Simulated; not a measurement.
# Structure of Hg₂MoO₄

Hg₂MoO₄ (space group C2/c, No. 15), with a = 8.936 Å, b = 12.241 Å, c = 5.023 Å and β = 116.5°. Cell and atoms were relaxed with PBE.

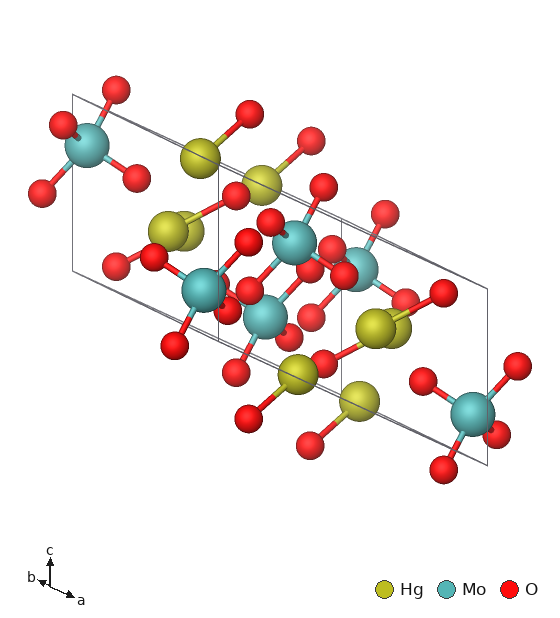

The frame is the conventional cell. Atoms beyond the cell are drawn where they complete the neighbours of those inside.

Each Hg has one O neighbour, 2.17 Å away. Around each Mo lie four O, two at 1.75 Å and two at 1.90 Å. The bonds drawn end within small groups of atoms, which aren't bound to one another.

With 4 formula units in a cell of 491.6 Å³ the density is 7.58 g/cm³. The structure is taken as given: this run doesn't tell whether it is the form that the compound takes at room conditions.

The run (cell relaxation, PBE, Hg2MoO4, 14 atoms, k-mesh 4×4×6, cutoff 420 eV) took 1.7 min on 4 threads of Arm Neoverse V2, shared host.
